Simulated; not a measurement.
## Geometry relaxation of Si8ClO16 (part 1 of 4)

System: Si8ClO16 (slab, 25 atoms in the cell).
Method: DFT LDA, scalar-relativistic, plane waves, PAW, PAW set soft_1, spin-polarised.

The structure derives from an entry of the Crystallography Open Database. The input holds or restrains some coordinates. It belongs to a series of runs on one base structure; here: end point B relaxed. Figures and captions count atoms from 1; the log counts them from 0 in places.

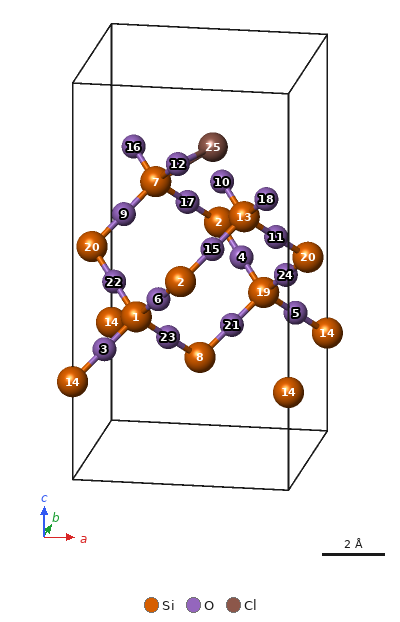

*The input geometry (ball-and-stick view of the cell of the calculation, with the vacuum cut short, seen slightly off an axis; atoms are numbered from 1 in the order of the input). An atom can appear more than once, as a periodic image.*

The input:
```yaml
crystal:
  lattice:
    - [7.166, 0.0, 0.0]
    - [0.0, 7.166, 0.0]
    - [0.0, 0.0, 19.27025]
  atoms:
    - { symbol: Si, position: [0.25, 0.25, 0.1448606] }
    - { symbol: Si, position: [0.5, 0.0, 0.23782774] }
    - { symbol: O, position: [0.125, 0.125, 0.09837703] }
    - { symbol: O, position: [0.625, 0.875, 0.19134417] }
    - { symbol: O, position: [0.875, 0.875, 0.09837703] }
    - { symbol: O, position: [0.375, 0.125, 0.19134417] }
    - { symbol: Si, position: [0.25, 0.75, 0.33079488] }
    - { symbol: Si, position: [0.5, 0.5, 0.05189346] }
    - { symbol: O, position: [0.125, 0.625, 0.28431131] }
    - { symbol: O, position: [0.625, 0.375, 0.37727845] }
    - { symbol: O, position: [0.875, 0.375, 0.28431131] }
    - { symbol: O, position: [0.375, 0.625, 0.37727845] }
    - { symbol: Si, position: [0.75, 0.25, 0.33079488] }
    - { symbol: Si, position: [0.0, 0.0, 0.05189346] }
    - { symbol: O, position: [0.625, 0.125, 0.28431131] }
    - { symbol: O, position: [0.125, 0.875, 0.37727845] }
    - { symbol: O, position: [0.375, 0.875, 0.28431131] }
    - { symbol: O, position: [0.875, 0.125, 0.37727845] }
    - { symbol: Si, position: [0.75, 0.75, 0.1448606] }
    - { symbol: Si, position: [0.0, 0.5, 0.23782774] }
    - { symbol: O, position: [0.625, 0.625, 0.09837703] }
    - { symbol: O, position: [0.125, 0.375, 0.19134417] }
    - { symbol: O, position: [0.375, 0.375, 0.09837703] }
    - { symbol: O, position: [0.875, 0.625, 0.19134417] }
    - { symbol: Cl, position: [0.5, 0.83333333, 0.38765714], spin: 1.0 }
magnetization:
  spin_polarized: true
basis:
  ecutwfc: 420.0
kpoints:
  mp_grid: { grid: [2, 2, 1] }
hamiltonian:
  xc: lda
  pseudopotentials: { kind: paw, paw: { folder: soft_1 } }
scf:
  occupations: { method: fermi_dirac, width: 0.02 }
  lower_state_search: "off"
relax:
  f_tol: 0.03
  max_steps: 60
  adjacent_minimum: "off"
  constraints: [{ sites: [2, 4, 7, 13, 20, 22] }]
output:
  write_density: true
  write_potential: true
  elf: true
  volumetric_format: npy
```

Hardware: 4 threads of AMD EPYC (Zen 3), 24 GiB of memory available, shared host.

Launched with:
```bash
dft run input.yaml --threads 4 --pin off --max-ram 10240MiB --backend cpu --events-out ev --progress --plain --runs-dir out
```

Log:
```
Warning: [file] the record states the generating functional pbe (its physics header spells it `PBE`), which answers neither for hamiltonian.xc's functional nor for the lda family's — results may be inconsistent (PPs are generated against a specific XC)
Warning: [file] the record states the generating functional pbe (its physics header spells it `PBE`), which answers neither for hamiltonian.xc's functional nor for the lda family's — results may be inconsistent (PPs are generated against a specific XC)
Warning: [file] the record states the generating functional pbe (its physics header spells it `PBE`), which answers neither for hamiltonian.xc's functional nor for the lda family's — results may be inconsistent (PPs are generated against a specific XC)
Engine: dft, x86_64-unknown-linux-gnu
Pseudopotentials: kind: paw
Pseudopotential: Si, paw, valence charge 4, recommended cutoff 420 eV (normal), [file]
Pseudopotential: O, paw, valence charge 6, recommended cutoff 420 eV (normal), [file]
Pseudopotential: Cl, paw, valence charge 7, recommended cutoff 420 eV (normal), [file]
Functional definition: SPW92
  exchange = slater_x
  correlation = pw_c
Crystal: 25 atoms, lattice volume = 989.557 Å³
Basis set: ecut = 420 eV, 19221 PW (Γ)
Bands: 93, of which v1, the nominal top of the filled ones, is band 68 counted from 1 (67 counted from 0)
Symmetry: 1 space group operations
Space group: P1 (ITA 1), of the structure as read, at distance tolerance 1.0e-4 Å
Magnetic group: BNS 1.1 (UNI 1), of the structure as read, at distance tolerance 1.0e-4 Å
k-points: 4
Non-local potential: Si, projectors of the file, l = 0: 2, l = 1: 2, l = 2: 1
Non-local potential: O, projectors of the file, l = 0: 2, l = 1: 2, l = 2: 1
Non-local potential: Cl, projectors of the file, l = 0: 2, l = 1: 2, l = 2: 1
PAW form: soft (Blöchl's): semilocal exchange-correlation on the pseudo side does not see the compensation charge
PAW frozen core: Si, regenerated for the run's functional, and the local potential with it (the file was generated under x = pbe(κ = 0.804, μ = 0.2195149727645171), c = pbe(β = 0.06672455060314922))
PAW frozen core: O, regenerated for the run's functional, and the local potential with it (the file was generated under x = pbe(κ = 0.804, μ = 0.2195149727645171), c = pbe(β = 0.06672455060314922))
PAW frozen core: Cl, regenerated for the run's functional, and the local potential with it (the file was generated under x = pbe(κ = 0.804, μ = 0.2195149727645171), c = pbe(β = 0.06672455060314922))
PAW one-centre angular grid: Si, 110 points (default); XC on 64 Gauss nodes
PAW one-centre angular grid: O, 110 points (default); XC on 64 Gauss nodes
PAW one-centre angular grid: Cl, 110 points (default); XC on 64 Gauss nodes
Initial density: superposition of atomic densities (neutral atoms: chi_scale 0, normalization atom)
Starting moments: Σ|m| = 1 μB on 1 of 25 sites
Initial wavefunctions: pseudopotential atomic-orbital guess
Functional: x = slater, c = lda
SCF iter   1: F=—  HF=-14835.255713 eV  |F-HF|=—  |Δ(HF+E_count)|=         —  Δρ=5.28e-2 (↑5.28e-2 ↓5.26e-2)  dr2=1.63e2  dr2_m=2.39e-1  M=0.001 μB ∫|m|=0.126 μB  β_m=0.30  ethr=3.10e-3  ⟨swp⟩=6.8  Hψ=3930  notcnv=0  defer=109
preconditioner: auto → Resta (q_TF=auto, 1.958 Å⁻¹)  ε∞=1.8  [insulator: Δε(μ)=0.142 eV  Ē_g=13.767 eV  σ=0.020 eV  W_gap=0.67  n_scr=112 (ndim 8)  ℏωp=12.0 eV  f_vac=0.556  D(μ)=19.78/eV (n_scr^D=110)  ε∞_Penn≈1.8  vacuum switching on, ρ_ref=1.4e-2 e/Å³]
spin=Collinear: Resta preconditioning applied to the charge; magnetization (m = ρ↑ − ρ↓) channel mixes plain (no charge-response kernel on spin).
SCF iter   2: F=—  HF=-14823.899600 eV  |F-HF|=—  |Δ(HF+E_count)|=    1.14e1  Δρ=4.58e-2 (↑4.58e-2 ↓4.52e-2)  dr2=3.69e2  dr2_m=7.05e-2  M=0.666 μB ∫|m|=0.866 μB  β_m=0.30  ethr=3.10e-3  ⟨swp⟩=5.6  Hψ=2130  notcnv=0  defer=130
preconditioner: auto → LDOS  [metal: Δε(μ)=0.014 eV  Ē_g=11.430 eV  σ=0.020 eV  W_gap=0.17  n_scr=112 (ndim 8)  ℏωp=12.3 eV  f_vac=0.576  D(μ)=29.19/eV (n_scr^D=202)]
spin=Collinear: LDOS preconditioning applied to the charge; magnetization (m = ρ↑ − ρ↓) channel mixes plain (no charge-response kernel on spin).
SCF iter   3: F=—  HF=-14808.123440 eV  |F-HF|=—  |Δ(HF+E_count)|=    1.58e1  Δρ=2.83e-2 (↑2.83e-2 ↓2.65e-2)  dr2=5.48e1  dr2_m=1.59e-1  M=0.997 μB ∫|m|=1.025 μB  β_m=1.00  ethr=3.10e-3  ⟨swp⟩=5.0  Hψ=1447  notcnv=0  defer=145
SCF iter   4: F=—  HF=-14806.807255 eV  |F-HF|=—  |Δ(HF+E_count)|=    1.32e0  Δρ=2.13e-2 (↑1.91e-2 ↓2.13e-2)  dr2=7.43e1  dr2_m=2.34e-1  M=0.001 μB ∫|m|=0.121 μB  β_m=0.30  ethr=3.10e-3  ⟨swp⟩=3.8  Hψ=1568  notcnv=0  defer=158
SCF iter   5: F=—  HF=-14803.210259 eV  |F-HF|=—  |Δ(HF+E_count)|=    3.60e0  Δρ=2.06e-2 (↑1.71e-2 ↓2.06e-2)  dr2=2.01e1  dr2_m=1.58e-1  M=0.290 μB ∫|m|=0.359 μB  β_m=0.30  ethr=3.10e-3  ⟨swp⟩=3.5  Hψ=1352  notcnv=0  defer=148
SCF iter   6: F=—  HF=-14801.880282 eV  |F-HF|=—  |Δ(HF+E_count)|=    1.33e0  Δρ=1.78e-2 (↑1.15e-2 ↓1.78e-2)  dr2=1.06e1  dr2_m=2.92e-1  M=0.792 μB ∫|m|=0.836 μB  β_m=0.30  ethr=3.10e-3  ⟨swp⟩=2.2  Hψ=884  notcnv=0  defer=147
SCF iter   7: F=—  HF=-14803.437174 eV  |F-HF|=—  |Δ(HF+E_count)|=    1.56e0  Δρ=2.78e-2 (↑2.07e-2 ↓2.78e-2)  dr2=3.98e1  dr2_m=1.67e-1  M=0.517 μB ∫|m|=0.569 μB  β_m=0.30  ethr=3.10e-3  ⟨swp⟩=2.5  Hψ=768  notcnv=0  defer=147
SCF iter   8: F=—  HF=-14801.582820 eV  |F-HF|=—  |Δ(HF+E_count)|=    1.85e0  Δρ=2.41e-2 (↑1.25e-2 ↓2.41e-2)  dr2=2.28e1  dr2_m=4.19e-1  M=0.999 μB ∫|m|=1.034 μB  β_m=0.30  ethr=3.10e-3  ⟨swp⟩=2.0  Hψ=897  notcnv=0  defer=146
SCF iter   9: F=—  HF=-14801.335803 eV  |F-HF|=—  |Δ(HF+E_count)|=   2.47e-1  Δρ=1.75e-2 (↑8.18e-3 ↓1.75e-2)  dr2=1.02e1  dr2_m=3.82e-1  M=0.948 μB ∫|m|=1.011 μB  β_m=0.30  ethr=3.10e-3  ⟨swp⟩=2.0  Hψ=856  notcnv=0  defer=146
SCF iter  10: F=—  HF=-14800.877471 eV  |F-HF|=—  |Δ(HF+E_count)|=   4.58e-1  Δρ=1.02e-2 (↑4.57e-3 ↓1.02e-2)  dr2=2.24e0  dr2_m=2.84e-1  M=1.403 μB ∫|m|=1.423 μB  β_m=0.30  ethr=3.10e-3  ⟨swp⟩=1.5  Hψ=734  notcnv=0  defer=146
SCF iter  11: F=—  HF=-14800.974217 eV  |F-HF|=—  |Δ(HF+E_count)|=   9.67e-2  Δρ=8.99e-3 (↑3.93e-3 ↓8.99e-3)  dr2=1.18e0  dr2_m=3.31e-1  M=1.896 μB ∫|m|=1.916 μB  β_m=1.00  ethr=1.66e-3  ⟨swp⟩=1.2  Hψ=730  notcnv=0  defer=146
SCF iter  12: F=—  HF=-14800.990233 eV  |F-HF|=—  |Δ(HF+E_count)|=   1.60e-2  Δρ=7.60e-3 (↑5.61e-3 ↓7.60e-3)  dr2=7.04e-1  dr2_m=2.78e-1  M=2.785 μB ∫|m|=2.816 μB  β_m=1.00  ethr=8.73e-4  ⟨swp⟩=2.0  Hψ=968  notcnv=0  defer=146
SCF iter  13: F=—  HF=-14801.749397 eV  |F-HF|=—  |Δ(HF+E_count)|=   7.59e-1  Δρ=1.89e-2 (↑5.28e-3 ↓1.89e-2)  dr2=1.77e1  dr2_m=6.49e-1  M=1.497 μB ∫|m|=1.691 μB  β_m=0.30  ethr=5.22e-4  ⟨swp⟩=3.8  Hψ=1260  notcnv=0  defer=144
SCF iter  14: F=—  HF=-14801.111920 eV  |F-HF|=—  |Δ(HF+E_count)|=   6.37e-1  Δρ=6.86e-3 (↑3.19e-3 ↓6.86e-3)  dr2=1.23e0  dr2_m=1.02e-1  M=2.941 μB ∫|m|=2.998 μB  β_m=1.00  ethr=5.22e-4  ⟨swp⟩=3.4  Hψ=1161  notcnv=0  defer=146
SCF iter  15: F=—  HF=-14801.163746 eV  |F-HF|=—  |Δ(HF+E_count)|=   5.18e-2  Δρ=5.48e-3 (↑3.87e-3 ↓5.48e-3)  dr2=1.25e0  dr2_m=4.67e-2  M=3.000 μB ∫|m|=3.081 μB  β_m=0.30  ethr=5.22e-4  ⟨swp⟩=1.5  Hψ=730  notcnv=0  defer=145
Mixer restart at iter 15: flushing history
spin-set hold released at iteration 15 (site moments' squared step at or under half its running peak, from the soft ceiling on): the magnetisation degrees of freedom join the quasi-Newton model from the next iteration; the mixer history was flushed
SCF iter  16: F=—  HF=-14801.150219 eV  |F-HF|=—  |Δ(HF+E_count)|=   1.35e-2  Δρ=4.46e-3 (↑3.27e-3 ↓4.46e-3)  dr2=9.35e-1  dr2_m=4.71e-2  M=3.000 μB ∫|m|=3.085 μB  β_m=0.65  ethr=5.22e-4  ⟨swp⟩=1.5  Hψ=666  notcnv=0  defer=145
SCF iter  17: F=—  HF=-14801.133968 eV  |F-HF|=—  |Δ(HF+E_count)|=   1.63e-2  Δρ=7.38e-3 (↑1.85e-3 ↓7.38e-3)  dr2=9.02e-1  dr2_m=1.34e-1  M=2.901 μB ∫|m|=3.010 μB  β_m=0.82  ethr=5.22e-4  ⟨swp⟩=2.0  Hψ=723  notcnv=0  defer=145
SCF iter  18: F=—  HF=-14801.156402 eV  |F-HF|=—  |Δ(HF+E_count)|=   2.24e-2  Δρ=7.51e-3 (↑1.86e-3 ↓7.51e-3)  dr2=1.48e0  dr2_m=8.37e-2  M=2.980 μB ∫|m|=3.076 μB  β_m=0.83  ethr=5.22e-4  ⟨swp⟩=1.4  Hψ=796  notcnv=0  defer=154
SCF iter  19: F=—  HF=-14801.100595 eV  |F-HF|=—  |Δ(HF+E_count)|=   5.58e-2  Δρ=5.59e-3 (↑2.86e-3 ↓5.59e-3)  dr2=6.69e-1  dr2_m=1.08e-1  M=2.997 μB ∫|m|=3.093 μB  β_m=0.83  ethr=5.22e-4  ⟨swp⟩=2.0  Hψ=834  notcnv=0  defer=154
SCF iter  20: F=—  HF=-14801.124387 eV  |F-HF|=—  |Δ(HF+E_count)|=   2.38e-2  Δρ=3.89e-3 (↑1.39e-3 ↓3.89e-3)  dr2=2.17e-1  dr2_m=5.34e-2  M=2.717 μB ∫|m|=2.832 μB  β_m=0.73  ethr=4.95e-4  ⟨swp⟩=2.1  Hψ=889  notcnv=0  defer=152
SCF iter  21: F=—  HF=-14801.130620 eV  |F-HF|=—  |Δ(HF+E_count)|=   6.23e-3  Δρ=2.75e-3 (↑5.84e-4 ↓2.75e-3)  dr2=1.12e-1  dr2_m=1.95e-2  M=2.899 μB ∫|m|=3.000 μB  β_m=0.86  ethr=1.61e-4  ⟨swp⟩=1.4  Hψ=706  notcnv=0  defer=152
[...]
  greatest PAW one-centre occupation: 0.912 electrons in one spin orbital (limit 2), on the Cl atom at site 24 (counted from 0), in its partial waves of l = 0
relax step   1: F+E_penalty+E_count = -14801.12927519 eV  Δ(F+E_penalty+E_count) = +0.000e0 eV  max|allowed force component| = 4.999e0 eV/Å  Δτ_max = 0.0000 Å  (35 SCF iters, dr2 threshold 2.25e-5 eV, accepted)
Initial density: handed on by an earlier stage of this run
Starting moments: Σ|m| = 1 μB on 1 of 25 sites; this step starts from the density that it was given
Initial wavefunctions: those handed on with the density
preconditioner: auto → LDOS  [metal: Δε(μ)=0.024 eV  Ē_g=14.644 eV  σ=0.020 eV  W_gap=0.29  n_scr=112 (ndim 8)  ℏωp=13.7 eV  f_vac=0.613  D(μ)=11.91/eV (n_scr^D=56)]
spin=Collinear: LDOS preconditioning applied to the charge; magnetization (m = ρ↑ − ρ↓) channel mixes plain (no charge-response kernel on spin).
  greatest PAW one-centre occupation: 0.909 electrons in one spin orbital (limit 2), on the Cl atom at site 24 (counted from 0), in its partial waves of l = 0
relax step   2: F+E_penalty+E_count = -14802.57196858 eV  Δ(F+E_penalty+E_count) = -1.443e0 eV  max|allowed force component| = 2.606e0 eV/Å  Δτ_max = 0.1946 Å  (17 SCF iters, dr2 threshold 1.00e-4 eV, accepted)
preconditioner: auto → LDOS  [metal: Δε(μ)=0.045 eV  Ē_g=14.533 eV  σ=0.020 eV  W_gap=0.46  n_scr=112 (ndim 8)  ℏωp=13.7 eV  f_vac=0.610  D(μ)=11.28/eV (n_scr^D=56)]
spin=Collinear: LDOS preconditioning applied to the charge; magnetization (m = ρ↑ − ρ↓) channel mixes plain (no charge-response kernel on spin).
  greatest PAW one-centre occupation: 0.907 electrons in one spin orbital (limit 2), on the Cl atom at site 24 (counted from 0), in its partial waves of l = 0
relax step   3: F+E_penalty+E_count = -14803.68919834 eV  Δ(F+E_penalty+E_count) = -1.117e0 eV  max|allowed force component| = 2.062e0 eV/Å  Δτ_max = 0.2000 Å  (12 SCF iters, dr2 threshold 1.00e-4 eV, accepted)
preconditioner: auto → Resta (q_TF=auto, 1.958 Å⁻¹)  ε∞=1.9  [insulator: Δε(μ)=0.090 eV  Ē_g=14.486 eV  σ=0.020 eV  W_gap=0.53  n_scr=112 (ndim 8)  ℏωp=13.7 eV  f_vac=0.605  D(μ)=8.42/eV (n_scr^D=30)  ε∞_Penn≈1.9  vacuum switching on, ρ_ref=1.5e-2 e/Å³]
spin=Collinear: Resta preconditioning applied to the charge; magnetization (m = ρ↑ − ρ↓) channel mixes plain (no charge-response kernel on spin).
preconditioner: auto → LDOS  [metal: Δε(μ)=0.022 eV  Ē_g=14.532 eV  σ=0.020 eV  W_gap=0.26  n_scr=112 (ndim 8)  ℏωp=13.7 eV  f_vac=0.605  D(μ)=19.92/eV (n_scr^D=110)]
spin=Collinear: LDOS preconditioning applied to the charge; magnetization (m = ρ↑ − ρ↓) channel mixes plain (no charge-response kernel on spin).
  greatest PAW one-centre occupation: 0.905 electrons in one spin orbital (limit 2), on the Cl atom at site 24 (counted from 0), in its partial waves of l = 0
relax step   4: F+E_penalty+E_count = -14804.34741393 eV  Δ(F+E_penalty+E_count) = -6.582e-1 eV  max|allowed force component| = 1.169e0 eV/Å  Δτ_max = 0.1949 Å  (15 SCF iters, dr2 threshold 1.00e-4 eV, accepted)
preconditioner: auto → LDOS  [metal: Δε(μ)=0.034 eV  Ē_g=14.436 eV  σ=0.020 eV  W_gap=0.40  n_scr=112 (ndim 8)  ℏωp=13.7 eV  f_vac=0.602  D(μ)=11.17/eV (n_scr^D=56)]
spin=Collinear: LDOS preconditioning applied to the charge; magnetization (m = ρ↑ − ρ↓) channel mixes plain (no charge-response kernel on spin).
relax step   5: F+E_penalty+E_count = -14804.70113501 eV  Δ(F+E_penalty+E_count) = -3.537e-1 eV  max|allowed force component| = 3.553e-1 eV/Å  Δτ_max = 0.1947 Å  (15 SCF iters, dr2 threshold 1.00e-4 eV, accepted)
preconditioner: auto → Resta (q_TF=auto, 1.958 Å⁻¹)  ε∞=1.9  [insulator: Δε(μ)=0.058 eV  Ē_g=14.370 eV  σ=0.020 eV  W_gap=0.52  n_scr=112 (ndim 8)  ℏωp=13.7 eV  f_vac=0.600  D(μ)=11.75/eV (n_scr^D=56)  ε∞_Penn≈1.9  vacuum switching on, ρ_ref=1.5e-2 e/Å³]
spin=Collinear: Resta preconditioning applied to the charge; magnetization (m = ρ↑ − ρ↓) channel mixes plain (no charge-response kernel on spin).
preconditioner: auto → LDOS  [metal: Δε(μ)=0.017 eV  Ē_g=14.414 eV  σ=0.020 eV  W_gap=0.21  n_scr=112 (ndim 8)  ℏωp=13.7 eV  f_vac=0.600  D(μ)=22.44/eV (n_scr^D=144)]
spin=Collinear: LDOS preconditioning applied to the charge; magnetization (m = ρ↑ − ρ↓) channel mixes plain (no charge-response kernel on spin).
relax step   6: F+E_penalty+E_count = -14804.86520158 eV  Δ(F+E_penalty+E_count) = -1.641e-1 eV  max|allowed force component| = 3.039e-1 eV/Å  Δτ_max = 0.2000 Å  (17 SCF iters, dr2 threshold 1.17e-5 eV, accepted)
preconditioner: auto → LDOS  [metal: Δε(μ)=0.044 eV  Ē_g=14.363 eV  σ=0.020 eV  W_gap=0.49  n_scr=112 (ndim 8)  ℏωp=13.7 eV  f_vac=0.598  D(μ)=9.05/eV (n_scr^D=38)]
spin=Collinear: LDOS preconditioning applied to the charge; magnetization (m = ρ↑ − ρ↓) channel mixes plain (no charge-response kernel on spin).
  greatest PAW one-centre occupation: 0.906 electrons in one spin orbital (limit 2), on the Cl atom at site 24 (counted from 0), in its partial waves of l = 0
relax step   7: F+E_penalty+E_count = -14804.93759668 eV  Δ(F+E_penalty+E_count) = -7.240e-2 eV  max|allowed force component| = 2.959e-1 eV/Å  Δτ_max = 0.2000 Å  (12 SCF iters, dr2 threshold 8.52e-6 eV, accepted)
preconditioner: auto → Resta (q_TF=auto, 1.958 Å⁻¹)  ε∞=1.9  [insulator: Δε(μ)=0.051 eV  Ē_g=14.330 eV  σ=0.020 eV  W_gap=0.55  n_scr=112 (ndim 8)  ℏωp=13.7 eV  f_vac=0.597  D(μ)=8.36/eV (n_scr^D=26)  ε∞_Penn≈1.9  vacuum switching on, ρ_ref=1.5e-2 e/Å³]
spin=Collinear: Resta preconditioning applied to the charge; magnetization (m = ρ↑ − ρ↓) channel mixes plain (no charge-response kernel on spin).
relax step   8: F+E_penalty+E_count = -14804.95140559 eV  Δ(F+E_penalty+E_count) = -1.381e-2 eV  max|allowed force component| = 4.827e-1 eV/Å  Δτ_max = 0.1452 Å  (14 SCF iters, dr2 threshold 6.40e-5 eV, accepted)
preconditioner: auto → LDOS  [metal: Δε(μ)=0.028 eV  Ē_g=14.377 eV  σ=0.020 eV  W_gap=0.32  n_scr=112 (ndim 8)  ℏωp=13.7 eV  f_vac=0.598  D(μ)=12.70/eV (n_scr^D=56)]
spin=Collinear: LDOS preconditioning applied to the charge; magnetization (m = ρ↑ − ρ↓) channel mixes plain (no charge-response kernel on spin).
relax step   9: F+E_penalty+E_count = -14804.97385523 eV  Δ(F+E_penalty+E_count) = -2.245e-2 eV  max|allowed force component| = 3.777e-1 eV/Å  Δτ_max = 0.0581 Å  (11 SCF iters, dr2 threshold 1.00e-4 eV, accepted)
preconditioner: auto → LDOS  [metal: Δε(μ)=0.022 eV  Ē_g=14.399 eV  σ=0.020 eV  W_gap=0.25  n_scr=112 (ndim 8)  ℏωp=13.7 eV  f_vac=0.599  D(μ)=19.32/eV (n_scr^D=110)]
spin=Collinear: LDOS preconditioning applied to the charge; magnetization (m = ρ↑ − ρ↓) channel mixes plain (no charge-response kernel on spin).
  Residual-converged pass: ⟨swp⟩=1.0  Hψ=776  notcnv=0  max |occ|·‖R‖ = 7.0e-9 eV (tolerance 1.0e-8 eV)  dr2=4.53e-5  dr2_m=1.65e-6  dr2_onsite=1.59e-6  max |Δocc| = 1.3e-11
```

The LDA relaxation behind this (25 atoms in its input) needed 9 min (wall time) on 4 threads of AMD EPYC 7B13 (Zen 3). The machine was shared, so the time is rough. The program was a development build.
